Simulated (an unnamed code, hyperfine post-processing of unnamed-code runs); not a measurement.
# Fermi-contact shifts in NaMnPO4, part 2 of 2

Aim: the shifts that the unpaired electrons of Mn give to the NMR lines of 31P, 23Na and 17O in NaMnPO4 at 340 K.

DFT, PBEsol+U, plane-wave PAW, default files, collinear spin, scalar-relativistic.

So far: The starting structure; Saturated spin state.

## Step 3: Spin flips

Above the ordering point the moments are not free: their couplings set the Weiss constant, which scales every shift. Reversing one ion measures these couplings, and shows at once how much of each shift that ion sends.

input.yaml reads:

```yaml
crystal:
  lattice:
    - [9.0882, 0.0, 0.0]
    - [0.0, 6.9041, 0.0]
    - [0.0, 0.0, 5.1134]
  atoms:
    - { symbol: Mn, position: [0.5, 0.5, 0.5], spin: -4.2 }
    - { symbol: Mn, position: [0.0, 0.5, 0.0], spin: 4.2 }
    - { symbol: Mn, position: [0.5, 0.0, 0.5], spin: 4.2 }
    - { symbol: Mn, position: [0.0, 0.0, 0.0], spin: 4.2 }
    - { symbol: P, position: [0.6761151293, 0.25, 0.973309603] }
    - { symbol: P, position: [0.8238848707, 0.75, 0.473309603] }
    - { symbol: P, position: [0.3238848707, 0.75, 0.026690397] }
    - { symbol: P, position: [0.1761151293, 0.25, 0.526690397] }
    - { symbol: Na, position: [0.6488351735, 0.75, 0.9756747277] }
    - { symbol: Na, position: [0.8511648265, 0.25, 0.4756747277] }
    - { symbol: Na, position: [0.3511648265, 0.25, 0.0243252723] }
    - { symbol: Na, position: [0.1488351735, 0.75, 0.5243252723] }
    - { symbol: O, position: [0.62049503, 0.25, 0.2616288903] }
    - { symbol: O, position: [0.87950497, 0.75, 0.7616288903] }
    - { symbol: O, position: [0.37950497, 0.75, 0.7383711097] }
    - { symbol: O, position: [0.12049503, 0.25, 0.2383711097] }
    - { symbol: O, position: [0.8487268045, 0.25, 0.959050383] }
    - { symbol: O, position: [0.6512731955, 0.75, 0.459050383] }
    - { symbol: O, position: [0.1512731955, 0.75, 0.040949617] }
    - { symbol: O, position: [0.3487268045, 0.25, 0.540949617] }
    - { symbol: O, position: [0.3789381771, 0.9327453658, 0.1680914105] }
    - { symbol: O, position: [0.1210618229, 0.0672546342, 0.6680914105] }
    - { symbol: O, position: [0.6210618229, 0.4327453658, 0.8319085895] }
    - { symbol: O, position: [0.8789381771, 0.5672546342, 0.3319085895] }
    - { symbol: O, position: [0.6210618229, 0.0672546342, 0.8319085895] }
    - { symbol: O, position: [0.8789381771, 0.9327453658, 0.3319085895] }
    - { symbol: O, position: [0.3789381771, 0.5672546342, 0.1680914105] }
    - { symbol: O, position: [0.1210618229, 0.4327453658, 0.6680914105] }
magnetization:
  spin_polarized: true
kpoints:
  mp_grid: { grid: [3, 4, 5] }
scf:
  lower_state_search: "off"
  occupations: { method: fermi_dirac, width: 0.02 }
hamiltonian:
  xc: pbesol
  hubbard: [{ species: Mn, l: d, u_eff: 3.9 }]
output:
  efg:
    contact_densities: true
    quadrupole_moments_barn: { Mn: 0.33, Na: 0.104, O: -0.02558 }
  forces: false
```

The run is started by

```console
> dft run input.yaml --threads 4 --pin off --max-ram 16384MiB --backend cpu --events-out ev --progress --plain --runs-dir out
```

Output:

```text
[a pick of lines, long numbers rounded; other set-up, energy and force rows are left out]
[...]
atom   1  Mn V_zz =    -5.950846   η = 0.9528   by run symmetry: allowed   C_q = -47.4840 MHz
[...]
atom   2  Mn V_zz =    -5.942909   η = 0.9556   by run symmetry: allowed   C_q = -47.4206 MHz
[...]
atom   3  Mn V_zz =    -5.951228   η = 0.9524   by run symmetry: allowed   C_q = -47.4870 MHz
[...]
atom   4  Mn V_zz =    -5.944008   η = 0.9550   by run symmetry: allowed   C_q = -47.4294 MHz
[...]
atom   5  P  V_zz =    +0.705260   η = 0.2482   by run symmetry: allowed
[...]
atom   6  P  V_zz =    +0.709049   η = 0.2192   by run symmetry: allowed
[...]
atom   7  P  V_zz =    +0.705260   η = 0.2482   by run symmetry: allowed
[...]
atom   8  P  V_zz =    +0.709049   η = 0.2192   by run symmetry: allowed
[...]
atom   9  Na V_zz =    -0.973575   η = 0.9047   by run symmetry: allowed   C_q = -2.4483 MHz
[...]
atom  14  O  V_zz =    +8.804818   η = 0.1860   by run symmetry: allowed   C_q = -5.4460 MHz
[...]
atom  15  O  V_zz =    +8.798308   η = 0.1893   by run symmetry: allowed   C_q = -5.4419 MHz
[...]
atom  16  O  V_zz =    +8.804818   η = 0.1860   by run symmetry: allowed   C_q = -5.4460 MHz
[...]
atom  17  O  V_zz =    +8.745417   η = 0.2805   by run symmetry: allowed   C_q = -5.4092 MHz
[...]
atom  18  O  V_zz =    +8.741903   η = 0.2840   by run symmetry: allowed   C_q = -5.4071 MHz
[...]
atom  19  O  V_zz =    +8.745417   η = 0.2805   by run symmetry: allowed   C_q = -5.4092 MHz
[...]
atom  20  O  V_zz =    +8.741903   η = 0.2840   by run symmetry: allowed   C_q = -5.4071 MHz
[...]
atom  25  O  V_zz =    +8.782446   η = 0.2087   by run symmetry: allowed   C_q = -5.4321 MHz
[...]
atom  26  O  V_zz =    +8.781672   η = 0.2078   by run symmetry: allowed   C_q = -5.4317 MHz
[...]
atom  27  O  V_zz =    +8.781810   η = 0.2084   by run symmetry: allowed   C_q = -5.4317 MHz
[...]
atom  28  O  V_zz =    +8.780743   η = 0.2084   by run symmetry: allowed   C_q = -5.4311 MHz
[...]
Occupation matrices written to <dir>
```

Elapsed: 79 s, on 4 threads of Arm Neoverse V2, shared host; peak memory 2.9 GiB; 4.6 min of CPU time.

The parallel state has -33326.6977 eV at zero smearing. Each flip reverses one ion with all its periodic images. It gives an energy and, by half the change of the contact field, the share of that set of ions in each shift at 340 K (ppm; atoms of one site can get unlike shares):

```tsv
atom reversed	energy (eV)	change (meV)	P	Na	O(1)	O(2)	O(3)
Mn1	-33326.7112	-13.5	2490 / 6740	-127 / -12	258 / 12600	751 / 13800	9.6 / 666 / 791 / 12100
```

In mean-field theory Θ = ΔE (S + 1) / (6 S k_B): Θ = -36 K. Couplings between an ion and its own images are missing, but in this cell they lie beyond the nearest magnetic neighbours. Θ = 0 is used for the shifts.

## Step 4: Other levels of theory

Spin transfer to the ligands hangs on how far the functional delocalises the open shell, so other levels show how much the fields depend on it.

Contact fields (T) with all moments parallel; times on 4 threads of Arm Neoverse V2, shared host. Each level takes the cutoff that its files ask for.

```tsv
level	moment (μB)	time	P	Na	O(1)	O(2)	O(3)
PBEsol +U Mn 3.9 eV	20.00	55 s	4.00	-0.0602	5.59	6.33	2.94
PBEsol +U Mn 5 eV	20.00	46 s	3.76	-0.0558	5.19	5.89	2.72
r2SCAN +U Mn 2.5 eV	20.00	1.7 min	4.09	-0.0859	6.59	7.52	3.67
```

## Step 5: Scaling to the paramagnet

The shift is δ = B · g μB (S + 1) / (3 k_B (T − Θ)) with g = 2; at 340 K and Θ = 0 K one tesla gives 4610 ppm. The anisotropy is a sum over point dipoles on the Mn ions, scaled alike; on atoms bound to Mn, spin in their own p shell adds an anisotropy that this leaves out.

```tsv
site	nucleus	δ_iso (ppm)	with the calculated Θ	reduced anisotropy (ppm)	asymmetry
P	31P	18500	16700	599	0.85
Na	23Na	-278	-251	686	0.56
O(1)	17O	25800	23300	-2950	0.00
O(2)	17O	29200	26400	-3740	0.54
O(3)	17O	13600	12300	4610	0.02
```

The reduced anisotropy is δ_zz − δ_iso, with zz the principal value farthest from δ_iso. The Weiss constant adds its own doubt: exchange couplings from semilocal functionals with a U can miss even their sign, and a Θ lower by 100 K would lower every shift by 23 %.

31P MAS at 11.7 T (201.8 MHz), 40 kHz, 340 K; contact and dipolar shift alone, no orbital or quadrupolar part; lines under 1.5 % of the strongest are left out. Lines of the NMR spectrum (strongest = 100):

```tsv
position (ppm)	label	intensity
17662.1	P -4	2.3
17860.3	P -3	12
18058.5	P -2	38
18256.6	P -1	100
18454.8	P centre	86
18653.0	P +1	80
18851.2	P +2	41
19049.3	P +3	15
19247.5	P +4	3.2
```

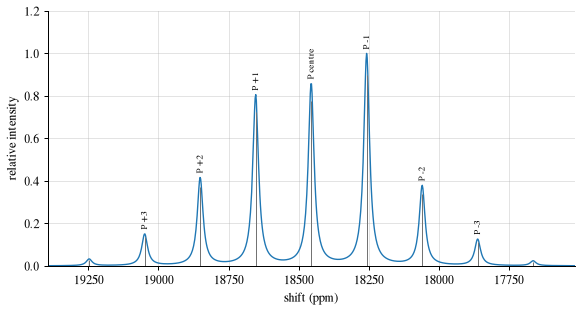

The NMR spectrum, broadened with Lorentzians of width 25 ppm; bars mark the lines.

23Na MAS at 11.7 T (131.8 MHz), 40 kHz, 340 K; contact and dipolar shift alone, no orbital or quadrupolar part; lines under 1.5 % of the strongest are left out. Lines of the NMR spectrum (strongest = 100):

```tsv
position (ppm)	label	intensity
-1187.8	Na -3	1.7
-884.4	Na -2	9.3
-581.0	Na -1	59
-277.6	Na centre	100
25.8	Na +1	38
329.1	Na +2	17
632.5	Na +3	3.0
```

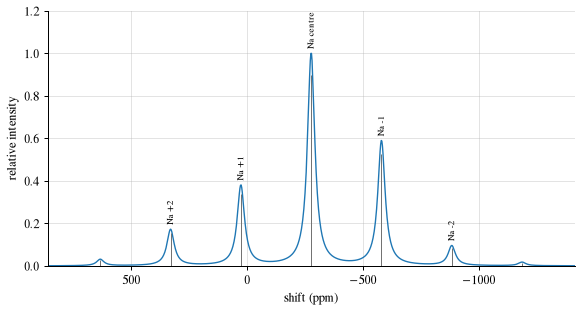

The NMR spectrum, broadened with Lorentzians of width 38 ppm; bars mark the lines.

## Step 6: Results

| Item | Value |
| --- | --- |
| spin of Mn | 2.50 |
| Weiss constant, mean field (rough, not used) | -36 K |
| 31P contact shift at 340 K, Θ = 0 K | 18500 ppm |
| 23Na contact shift at 340 K, Θ = 0 K | -278 ppm |
| 17O contact shift at 340 K, Θ = 0 K | 25800, 29200, 13600 ppm |

In words: At 340 K the Mn moments shift 31P on P by 18500 ppm, 23Na on Na by -278 ppm, 17O on O(1) by 25800 ppm, 17O on O(2) by 29200 ppm and 17O on O(3) by 13600 ppm, scaled with a pure Curie law. No measured Weiss constant is at hand, and the one from single flips is too rough to scale with, so the shifts are given for a pure Curie law; each 30 K of Θ would move them by about 9 %. The calculated Θ of -36 K would multiply them by 0.90. Over the levels shown that keep the moment, the field at P runs from 3.76 T (PBEsol +U Mn 5 eV) to 4.09 T (r2SCAN +U Mn 2.5 eV). 1 further run of this session (trial settings, or flips that did not finish) is not shown. The shift of Na is negative: the spin density at the nucleus is opposite to the Mn moments, the mark of spin polarisation outweighing delocalisation. All this holds only well above the ordering temperature and the strongest exchange, neither of which is computed. The orbital (chemical) shift and the pseudocontact shift from g anisotropy are not included. For anions bound to the magnetic ion the point-dipole anisotropy lacks the spin in their own p orbitals, and their lines are broad and relax fast. The dipole sum is for a spherical crystallite; bulk susceptibility, which broadens real lines, and quadrupolar couplings are left out.

[Logs are printed without paths, hosts, clocks, repeated set-up lines and the standing remarks that a program may print on its own settings, such as how far it seeks lower states.]

[Hosts, paths, dates, database ids (printed as entryN), source tags and the programs' standing remarks are cut or masked in the printed files.]
